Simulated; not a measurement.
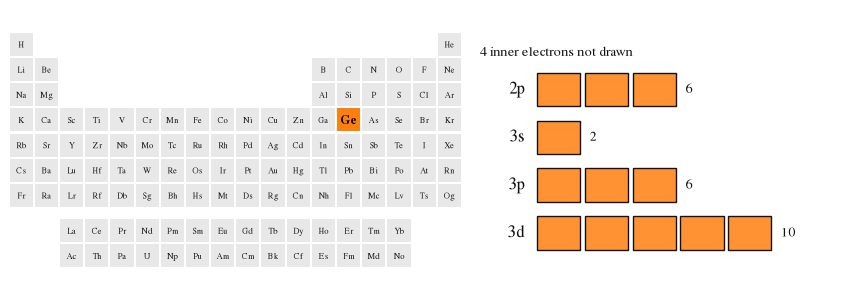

Fig. 1: Left, the place of germanium in the periodic table; right, the outer shells as the input fills them: a box for each of the 2l + 1 orbitals, shaded by the share of the shell that is filled, with the electron count at the right.

## Atomic calculation, with input and output: Ge⁴⁺

The germanium ion Ge⁴⁺ in the configuration [Ar] 3d10. Computed at this level: scalar-relativistic Kohn-Sham, PBE, spin-unpolarised, spherical densities, finite nucleus (the in-house radial solver).

## Input
```
Z 32
configuration [Ar] 3d10
relativity scalar-relativistic
functional pbe,pbe
spin unpolarised
nucleus finite rms 4.0742 fm
c 137.035999084
```

Energies in input and log are in hartree, lengths in bohr (the nuclear radius in fm).

Hardware: 1 CPU thread, shared host.

## Output
```
1s      1   2.0000        -404.65764497
2s      1   2.0000         -52.22127491
2p      1   6.0000         -45.86474389
3s      1   2.0000          -7.99836039
3p      1   6.0000          -6.05406979
3d      1  10.0000          -2.86776186
Etot -2094.997843665568
Ekin 2133.0168680075194
Encl -4998.27697390389
Eh 848.5944656603
Exc -78.3322034294971
err 4.2878062146675936e-10
it 16
```

## Slater integrals of the outer shells (hartree)

| integral | value |
| --- | --- |
| F0(3d,3d) | 1.2865 |
| F2(3d,3d) | 0.6031 |
| F4(3d,3d) | 0.3767 |
| F0(3d,3p) | 1.3356 |
| F2(3d,3p) | 0.6354 |
| G1(3d,3p) | 0.7790 |
| G3(3d,3p) | 0.4768 |
| F0(3d,3s) | 1.3559 |
| G2(3d,3s) | 0.5928 |
| F0(3d,2p) | 1.7750 |
| F2(3d,2p) | 0.3690 |
| G1(3d,2p) | 0.2857 |
| G3(3d,2p) | 0.1626 |
| F0(3p,3p) | 1.3995 |
| F2(3p,3p) | 0.6999 |
| F0(3p,3s) | 1.4207 |
| G1(3p,3s) | 0.9397 |
| F0(3p,2p) | 1.9005 |
| F2(3p,2p) | 0.3866 |
| G0(3p,2p) | 0.1489 |

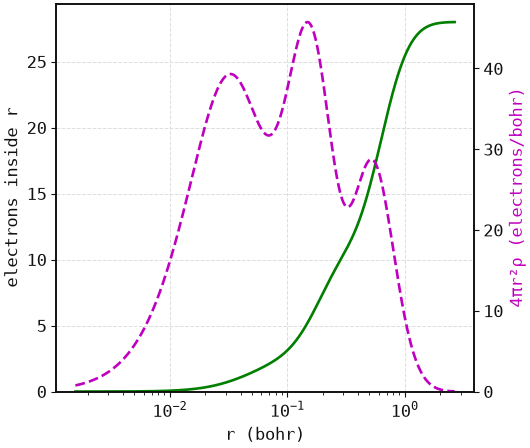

Fig. 2: The number of electrons inside radius r (solid) and the radial density 4πr²ρ (dashed). The count levels off at 28 electrons. Half of them lie within 0.448 bohr, 90 % within 0.978 bohr and 99 % within 1.62 bohr. The radial density has minima at 0.0697 and 0.327 bohr, where the count stands at 2.1 and 11.0; these part the shells that the density resolves.

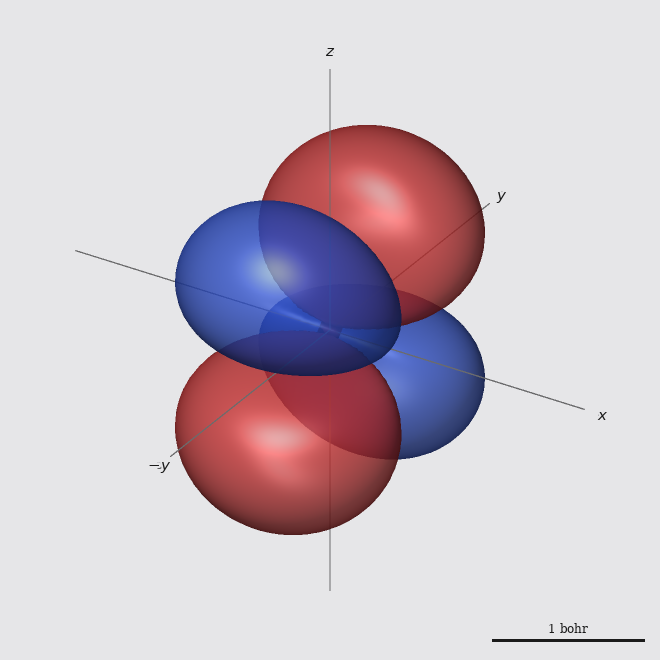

Fig. 3: The 3d(yz) orbital. The surface of constant |ψ| that holds about 90 % of the electron is drawn, red where ψ is positive and blue where it is negative. The radial function comes from the spherical calculation and is multiplied by a real spherical harmonic; the overall sign is chosen so that the largest lobe of P(r) is positive; at the scalar-relativistic level it is the large component. It has the nodal planes xy and xz and no radial node. The maximum of P² lies at 0.503 bohr, ⟨r⟩ = 0.717 bohr, 90 % of the charge lies within 1.20 bohr, and the eigenvalue is −78.0 eV, with 10 electrons in the shell.

## Summary

- outcome: converged
- total energy: −2094.9978 hartree
- kinetic energy: 2133.0169 hartree
- electron–nucleus energy: −4998.2770 hartree
- Hartree energy: 848.594466 hartree
- exchange–correlation energy: −78.332203 hartree
- radius at density 0.001 e/bohr³: 2.36 bohr
- SCF iterations: 16

The run behind this took 0.1 s of wall time on one thread (processor not recorded).
